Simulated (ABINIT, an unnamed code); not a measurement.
# AlP (F-43m): Raman and infrared activity, part 2 of 3

Wanted: vibrational spectra of AlP (F-43m) from linear and non-linear response.

ABINIT 10.8.3; DFT LDA, scalar-relativistic, plane waves, HGH norm-conserving pseudopotentials.

So far. Step 2 (Relaxing the cell and atoms): The volume changes by -0.6 % from the cell with which this run began. Step 5 (Linear response at Γ): The acoustic modes at Γ come out as far as 1.1 cm⁻¹ from zero, where they should vanish, a small numerical error; the Born charges miss their sum rule by 0.0030 e, which is good. The relaxed cell has a = 5.415 Å (conventional setting).

The database entry behind the starting cell differs from later determinations by our own check (0.1 to 0.3 % short, probably kX units), so it need not match the best structure at ambient conditions.

## (6) Zone-centre analysis

anaddb reads the merged derivatives, imposes the acoustic sum rule and charge neutrality, and adds the LO-TO term along chosen directions.

The input, anaddb.abi:

```
ddb_filepath "gamma_DDB"
output_file "anaddb.abo"
outdata_prefix "anaddb"
asr 1
chneut 1
enunit 2
eivec 1
nph1l 1
qph1l 0.0 0.0 0.0 1.0
dieflag 1
nph2l 3
qph2l 
    1.0 0.0 0.0 0.0
    0.0 0.0 1.0 0.0
    1.0 1.0 1.0 0.0
nlflag 1
ramansr 1
alphon 1
prtmbm 1
```

The input, mrgddb.in:

```
gamma_DDB
merged
3
dfpt_gammao_DS2_DDB
dfpt_gammao_DS3_DDB
gso_DDB
```

Run with:

```bash
$ mrgddb < mrgddb.in > mrgddb.log
$ OMP_NUM_THREADS=1 anaddb anaddb.abi > anaddb.log
```

anaddb.abo, the main output file:

```text
[banners, grids, parts of the stress and lines that vanish by symmetry left out]
-outvars_anaddb: echo values of input variables ----------------------

 Flags :
[...]
Dielectric Tensor and Effective Charges
[...]
Effective charge tensors after
[...]
1          1        0.000000000        0.000000000        0.000000000
[...]
1          2       -0.000000000        0.000000000       -0.062428108
[...]
1          3        0.000000000       -0.062428108        0.000000000
[...]
2          1       -0.000000000       -0.000000000       -0.000000000
[...]
2          2        0.000000000       -0.000000000        0.062428108
[...]
2          3       -0.000000000        0.062428108       -0.000000000
[...]
Phonon wavevector (reduced coordinates) :  0.00000  0.00000  0.00000
 Phonon energies in Hartree :
[...]
Phonon energies in meV     :
-  0.000000E+00  0.000000E+00  0.000000E+00  5.441665E+01  5.441665E+01
-  5.441665E+01
 Phonon frequencies in cm-1    :
-  0.000000E+00  0.000000E+00  0.000000E+00  4.388999E+02  4.388999E+02
-  4.388999E+02
 Phonon frequencies in Thz     :
-  0.000000E+00  0.000000E+00  0.000000E+00  1.315789E+01  1.315789E+01
-  1.315789E+01
 Phonon energies in Kelvin  :
-  0.000000E+00  0.000000E+00  0.000000E+00  6.314790E+02  6.314790E+02
-  6.314790E+02
[...]
-  1  0.00000000E+00  2.39749799E-07  3.07661650E-03
-     0.00000000E+00  0.00000000E+00  0.00000000E+00
-  2  0.00000000E+00  2.39749800E-07  3.07661650E-03
-     0.00000000E+00  0.00000000E+00  0.00000000E+00
[...]
-  1  0.00000000E+00 -3.07661650E-03  2.39749799E-07
-     0.00000000E+00  0.00000000E+00  0.00000000E+00
-  2  0.00000000E+00 -3.07661650E-03  2.39749800E-07
-     0.00000000E+00  0.00000000E+00  0.00000000E+00
[...]
-  1  3.07661651E-03  0.00000000E+00  0.00000000E+00
-     0.00000000E+00  0.00000000E+00  0.00000000E+00
-  2  3.07661651E-03  0.00000000E+00  0.00000000E+00
-     0.00000000E+00  0.00000000E+00  0.00000000E+00
[...]
-  1  1.39363425E-07  1.56645735E-07  3.29637784E-03
-     0.00000000E+00  0.00000000E+00  0.00000000E+00
-  2 -1.21400807E-07 -1.36455591E-07 -2.87150611E-03
-     0.00000000E+00  0.00000000E+00  0.00000000E+00
[...]
-  1  2.17288222E-07  3.29637783E-03 -1.56654921E-07
-     0.00000000E+00  0.00000000E+00  0.00000000E+00
-  2 -1.89281839E-07 -2.87150611E-03  1.36463593E-07
-     0.00000000E+00  0.00000000E+00  0.00000000E+00
[...]
-  1  3.29637783E-03 -2.17294845E-07 -1.39353099E-07
-     0.00000000E+00  0.00000000E+00  0.00000000E+00
-  2 -2.87150611E-03  1.89287608E-07  1.21391811E-07
-     0.00000000E+00  0.00000000E+00  0.00000000E+00
[...]
-     1         -0.000000    -0.000000    -0.000000     0.000000
-     2         -0.000000     0.000000     0.000000     0.000000
-     3         -0.000000    -0.000000    -0.000000     0.000000
-     4          0.000000     0.000000     3.121223     3.121223
-     5          0.000000     3.121223    -0.000000     3.121223
-     6          3.121223     0.000000     0.000000     3.121223
[...]
-   1     Real    0.0000E+00  0.0000E+00  0.0000E+00  0.0000E+00  0.0000E+00  0.0000E+00  0.0000E+00
[...]
-   2     Real    0.0000E+00  0.0000E+00  0.0000E+00  0.0000E+00  0.0000E+00  0.0000E+00  0.0000E+00
[...]
-   3     Real    0.0000E+00  0.0000E+00  0.0000E+00  0.0000E+00  0.0000E+00  0.0000E+00  0.0000E+00
[...]
-   4     Real    0.0000E+00  0.0000E+00  1.8619E-04  0.0000E+00  0.0000E+00  0.0000E+00  1.8619E-04
[...]
-   5     Real    0.0000E+00  1.8619E-04  0.0000E+00  0.0000E+00  0.0000E+00  0.0000E+00  1.8619E-04
[...]
-   6     Real    1.8619E-04  0.0000E+00  0.0000E+00  0.0000E+00  0.0000E+00  0.0000E+00  1.8619E-04
[...]
-        -0.000000000       0.000000000       0.000000000
-         0.000000000      -0.000000000       0.000000000
[...]
Phonon at Gamma, with non-analyticity in the
[...]
Phonon energies in Hartree :
[...]
Phonon energies in meV     :
-  0.000000E+00  0.000000E+00  0.000000E+00  5.441665E+01  5.441665E+01
-  6.113946E+01
 Phonon frequencies in cm-1    :
-  0.000000E+00  0.000000E+00  0.000000E+00  4.388999E+02  4.388999E+02
-  4.931230E+02
 Phonon frequencies in Thz     :
-  0.000000E+00  0.000000E+00  0.000000E+00  1.315789E+01  1.315789E+01
-  1.478346E+01
 Phonon energies in Kelvin  :
-  0.000000E+00  0.000000E+00  0.000000E+00  6.314790E+02  6.314790E+02
-  7.094940E+02
[...]
-  1  0.00000000E+00  2.39731003E-07  3.07661650E-03
[...]
-  2  0.00000000E+00  2.39731004E-07  3.07661650E-03
[...]
Phonon at Gamma, with non-analyticity in the
[...]
Phonon energies in Hartree :
[...]
Phonon energies in meV     :
-  0.000000E+00  0.000000E+00  0.000000E+00  5.441665E+01  5.441665E+01
-  6.113946E+01
 Phonon frequencies in cm-1    :
-  0.000000E+00  0.000000E+00  0.000000E+00  4.388999E+02  4.388999E+02
-  4.931230E+02
 Phonon frequencies in Thz     :
-  0.000000E+00  0.000000E+00  0.000000E+00  1.315789E+01  1.315789E+01
-  1.478346E+01
 Phonon energies in Kelvin  :
-  0.000000E+00  0.000000E+00  0.000000E+00  6.314790E+02  6.314790E+02
-  7.094940E+02
[...]
Phonon at Gamma, with non-analyticity in the
[...]
Phonon energies in Hartree :
[...]
Phonon energies in meV     :
-  0.000000E+00  0.000000E+00  0.000000E+00  5.441665E+01  5.441665E+01
-  6.113946E+01
 Phonon frequencies in cm-1    :
-  0.000000E+00  0.000000E+00  0.000000E+00  4.388999E+02  4.388999E+02
-  4.931230E+02
 Phonon frequencies in Thz     :
-  0.000000E+00  0.000000E+00  0.000000E+00  1.315789E+01  1.315789E+01
-  1.478346E+01
 Phonon energies in Kelvin  :
-  0.000000E+00  0.000000E+00  0.000000E+00  6.314790E+02  6.314790E+02
-  7.094940E+02
[...]
-  1  0.00000000E+00  3.07661638E-03  8.85923337E-07
[...]
-  2  0.00000000E+00  3.07661638E-03  8.85922847E-07
[...]
-  1  3.07661651E-03  0.00000000E+00  0.00000000E+00
[...]
-  2  3.07661651E-03  0.00000000E+00  0.00000000E+00
[...]
-  1  5.24623720E-04  2.02387075E-03 -2.54849447E-03
[...]
-  2 -4.57004716E-04 -1.76301307E-03  2.22001779E-03
[...]
-  1  2.63985629E-03 -1.77426561E-03 -8.65590674E-04
[...]
-  2 -2.29960394E-03  1.54557966E-03  7.54024276E-04
[...]
-         0.000000000      -0.000000000       0.000000000
-         0.000000000       0.000000000      -0.000000000
[...]
-        -0.000000000       0.004872107      -0.003869153
-         0.004872107       0.000000000      -0.001002954
-        -0.003869153      -0.001002954      -0.000000000
[...]
-         0.000000000       0.001654801       0.003391968
-         0.001654801      -0.000000000      -0.005046769
-         0.003391968      -0.005046769      -0.000000000
[...]
Direction                     Dielectric constant
[...]
0.00000   0.00000   1.00000     10.50963069
   1.00000   1.00000   1.00000     10.50963069
-
```

Read from the output:

| Quantity | Value |
| --- | --- |
| mean static dielectric constant | 10.51 |
| highest mode moved by the LO-TO term | 493.1 cm⁻¹ |

No LO-TO term; unit eigenvectors of the mass-weighted matrix, from anaddb's displacements. Modes at Γ, with each element's share of the kinetic energy:

```csv
mode,frequency (cm⁻¹),symmetry,Al %,P %
1,0.0,acoustic,47,53
2,0.0,acoustic,47,53
3,0.0,acoustic,47,53
4,438.9,T2,53,47
5,438.9,T2,53,47
6,438.9,T2,53,47
```

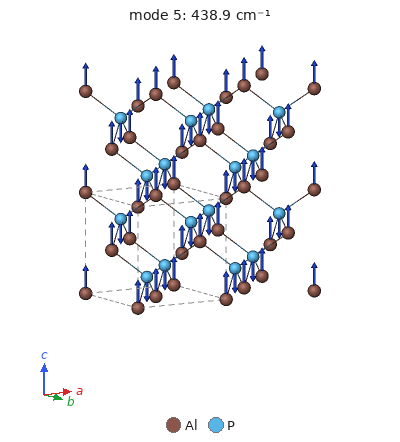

Displacement patterns of mode 5 at Γ; arrows are exaggerated. Bonds to atoms that aren't drawn are left out. 2×1×2 conventional cells are drawn. Some periodic images of atoms are drawn too.

Trace of the oscillator strength, degenerate modes summed. Infrared lines, with heights relative to the strongest:

| position (cm⁻¹) | lines merged | IR intensity, relative |
| --- | --- | --- |
| 439 | 3 | 100 |

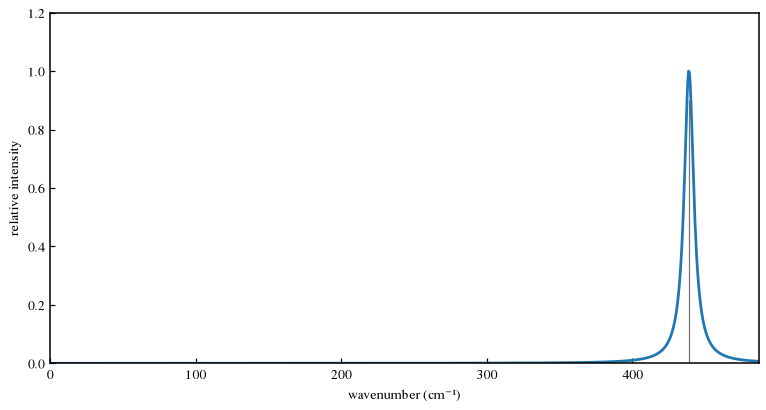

The infrared spectrum, broadened with Lorentzians of width 8 cm⁻¹; bars mark the lines.

From anaddb's Raman susceptibilities, degenerate modes summed; transverse modes, the longitudinal lines of polar modes are not listed. Raman lines, with heights relative to the strongest:

```
position (cm⁻¹)  lines merged  Raman activity (Å⁴/amu), powder, relative
            439             3                                        100
```

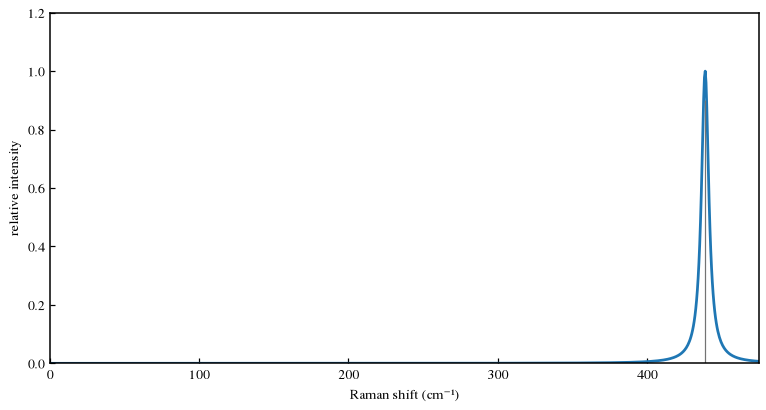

The Raman spectrum, broadened with Lorentzians of width 6 cm⁻¹; bars mark the lines.

Static dielectric tensor (ions relaxed, fixed cell):

```
10.51  0.00  0.00
 0.00 10.51  0.00
 0.00  0.00 10.51
```

Non-linear optical d (pm/V). Tensor:

```
field along  xx  yy  zz    yz    xz    xy
          x   0   0   0  19.2     0     0
          y   0   0   0     0  19.2     0
          z   0   0   0     0     0  19.2
```

The rule moves no optical mode by more than 0.1 cm⁻¹.

## (7) Sum rules set otherwise (asr 0)

Without the rule the raw error of the acoustic modes shows.

Edit anaddb.abi of step 6 so:

```diff
@@ -3,4 +3,4 @@
 outdata_prefix "anaddb"
-asr 1
-chneut 1
+asr 0
+chneut 0
 enunit 2
```

mrgddb.in is that of step 6.

anaddb.abo, the main output file:

```text
[banners, grids, parts of the stress and lines that vanish by symmetry left out]
-outvars_anaddb: echo values of input variables ----------------------

 Flags :
[...]
Dielectric Tensor and Effective Charges
[...]
Effective charge tensors after
[...]
1          1        0.000000000        0.000000000        0.000000000
[...]
1          2       -0.000000000        0.000000000       -0.062428108
[...]
1          3        0.000000000       -0.062428108        0.000000000
[...]
2          1       -0.000000000       -0.000000000       -0.000000000
[...]
2          2        0.000000000       -0.000000000        0.062428108
[...]
2          3       -0.000000000        0.062428108       -0.000000000
[...]
Phonon wavevector (reduced coordinates) :  0.00000  0.00000  0.00000
 Phonon energies in Hartree :
[...]
Phonon energies in meV     :
-  1.394769E-01  1.394769E-01  1.394770E-01  5.441681E+01  5.441681E+01
-  5.441681E+01
 Phonon frequencies in cm-1    :
-  1.124957E+00  1.124957E+00  1.124957E+00  4.389011E+02  4.389011E+02
-  4.389011E+02
 Phonon frequencies in Thz     :
-  3.372537E-02  3.372537E-02  3.372538E-02  1.315793E+01  1.315793E+01
-  1.315793E+01
 Phonon energies in Kelvin  :
-  1.618563E+00  1.618563E+00  1.618563E+00  6.314808E+02  6.314808E+02
-  6.314808E+02
[...]
-  1  0.00000000E+00  0.00000000E+00  3.07663943E-03
-     0.00000000E+00  0.00000000E+00  0.00000000E+00
-  2  0.00000000E+00  0.00000000E+00  3.07659654E-03
-     0.00000000E+00  0.00000000E+00  0.00000000E+00
[...]
-  1  0.00000000E+00  3.07663943E-03  0.00000000E+00
-     0.00000000E+00  0.00000000E+00  0.00000000E+00
-  2  0.00000000E+00  3.07659654E-03  0.00000000E+00
-     0.00000000E+00  0.00000000E+00  0.00000000E+00
[...]
-  1  3.07663943E-03  0.00000000E+00  0.00000000E+00
-     0.00000000E+00  0.00000000E+00  0.00000000E+00
-  2  3.07659654E-03  0.00000000E+00  0.00000000E+00
-     0.00000000E+00  0.00000000E+00  0.00000000E+00
[...]
-  1  1.77568061E-07  2.23851528E-07  3.29635643E-03
-     0.00000000E+00  0.00000000E+00  0.00000000E+00
-  2 -1.54683385E-07 -1.95001916E-07 -2.87152751E-03
-     0.00000000E+00  0.00000000E+00  0.00000000E+00
[...]
-  1  6.66663798E-07  3.29635637E-03 -2.23887435E-07
-     0.00000000E+00  0.00000000E+00  0.00000000E+00
-  2 -5.80745278E-07 -2.87152745E-03  1.95033196E-07
-     0.00000000E+00  0.00000000E+00  0.00000000E+00
[...]
-  1  3.29635637E-03 -6.66675856E-07 -1.77522785E-07
-     0.00000000E+00  0.00000000E+00  0.00000000E+00
-  2 -2.87152745E-03  5.80755782E-07  1.54643944E-07
-     0.00000000E+00  0.00000000E+00  0.00000000E+00
[...]
-     1          0.000000     0.000000    -0.002066     0.002066
-     2         -0.000000    -0.002066     0.000000     0.002066
-     3         -0.002066     0.000000     0.000000     0.002066
-     4         -0.000000     0.000000     3.121081     3.121081
-     5         -0.000000     3.121081    -0.000000     3.121081
-     6          3.121081    -0.000000     0.000000     3.121081
[...]
-   1     Real    0.0000E+00  0.0000E+00  8.0838E-11  0.0000E+00  0.0000E+00  0.0000E+00  8.0838E-11
[...]
-   2     Real    0.0000E+00  8.0838E-11  0.0000E+00  0.0000E+00  0.0000E+00  0.0000E+00  8.0838E-11
[...]
-   3     Real    8.0838E-11  0.0000E+00  0.0000E+00  0.0000E+00  0.0000E+00  0.0000E+00  8.0838E-11
[...]
-   4     Real    0.0000E+00  0.0000E+00  1.8617E-04  0.0000E+00  0.0000E+00  0.0000E+00  1.8617E-04
[...]
-   5     Real    0.0000E+00  1.8617E-04  0.0000E+00  0.0000E+00  0.0000E+00  0.0000E+00  1.8617E-04
[...]
-   6     Real    1.8617E-04  0.0000E+00  0.0000E+00  0.0000E+00  0.0000E+00  0.0000E+00  1.8617E-04
[...]
-         0.000000000      -0.000000044       0.000000000
-        -0.000000044       0.000000000       0.000000000
[...]
Phonon at Gamma, with non-analyticity in the
[...]
Phonon energies in Hartree :
[...]
Phonon energies in meV     :
-  1.394769E-01  1.394769E-01  1.404316E-01  5.441681E+01  5.441681E+01
-  6.113902E+01
 Phonon frequencies in cm-1    :
-  1.124957E+00  1.124957E+00  1.132657E+00  4.389011E+02  4.389011E+02
-  4.931194E+02
 Phonon frequencies in Thz     :
-  3.372537E-02  3.372537E-02  3.395620E-02  1.315793E+01  1.315793E+01
-  1.478335E+01
 Phonon energies in Kelvin  :
-  1.618563E+00  1.618563E+00  1.629641E+00  6.314808E+02  6.314808E+02
-  7.094888E+02
[...]
-  1  0.00000000E+00  0.00000000E+00  3.07663943E-03
[...]
-  2  0.00000000E+00  0.00000000E+00  3.07659654E-03
[...]
Phonon at Gamma, with non-analyticity in the
[...]
Phonon energies in Hartree :
[...]
Phonon energies in meV     :
-  1.394769E-01  1.394770E-01  1.404315E-01  5.441681E+01  5.441681E+01
-  6.113902E+01
 Phonon frequencies in cm-1    :
-  1.124957E+00  1.124957E+00  1.132657E+00  4.389011E+02  4.389011E+02
-  4.931194E+02
 Phonon frequencies in Thz     :
-  3.372537E-02  3.372538E-02  3.395620E-02  1.315793E+01  1.315793E+01
-  1.478335E+01
 Phonon energies in Kelvin  :
-  1.618563E+00  1.618563E+00  1.629640E+00  6.314808E+02  6.314808E+02
-  7.094888E+02
[...]
Phonon at Gamma, with non-analyticity in the
[...]
Phonon energies in Hartree :
[...]
Phonon energies in meV     :
-  1.394769E-01  1.394769E-01  1.404315E-01  5.441681E+01  5.441681E+01
-  6.113902E+01
 Phonon frequencies in cm-1    :
-  1.124957E+00  1.124957E+00  1.132657E+00  4.389011E+02  4.389011E+02
-  4.931194E+02
 Phonon frequencies in Thz     :
-  3.372537E-02  3.372538E-02  3.395620E-02  1.315793E+01  1.315793E+01
-  1.478335E+01
 Phonon energies in Kelvin  :
-  1.618563E+00  1.618563E+00  1.629640E+00  6.314808E+02  6.314808E+02
-  7.094888E+02
[...]
-  1  2.49363539E-03 -1.50978119E-03 -9.83897101E-04
[...]
-  2  2.49360063E-03 -1.50976014E-03 -9.83883381E-04
[...]
-  1  1.77658020E-03  1.77655320E-03  1.77654420E-03
[...]
-  2  1.77606780E-03  1.77604080E-03  1.77603180E-03
[...]
-  1  5.24526645E-04  2.02392056E-03 -2.54844721E-03
[...]
-  2 -4.56926525E-04 -1.76308105E-03  2.22000758E-03
[...]
-  1  2.63985776E-03 -1.77418228E-03 -8.65675482E-04
[...]
-  2 -2.29963729E-03  1.54552862E-03  7.54108668E-04
[...]
-         0.000000668      -0.000000000       0.000000668
-         0.000000668       0.000000668      -0.000000000
[...]
-        -0.000000000       0.004872048      -0.003869273
-         0.004872048       0.000000000      -0.001002775
-        -0.003869273      -0.001002775      -0.000000000
[...]
-         0.000000000       0.001654974       0.003391831
-         0.001654974      -0.000000000      -0.005046804
-         0.003391831      -0.005046804      -0.000000000
[...]
Direction                     Dielectric constant
[...]
0.00000   0.00000   1.00000     10.50941781
   1.00000   1.00000   1.00000     10.50941781
-
```

Zone-centre frequencies as printed; negative means imaginary. Modes:

| mode | frequency (cm⁻¹) |
| --- | --- |
| 1 | 1.12 |
| 2 | 1.12 |
| 3 | 1.12 |
| 4 | 438.9 |
| 5 | 438.9 |
| 6 | 438.9 |

(Continued in part 3 of 3.)

[Host names and launcher messages were left out of these logs when they were recorded.]

[Logs are printed without paths, hosts, clocks, repeated set-up lines and the standing remarks that a program may print on its own settings, such as how far it seeks lower states.]

[Hosts, paths, dates, database ids (printed as entryN), source tags and the programs' standing remarks are cut or masked in the printed files.]
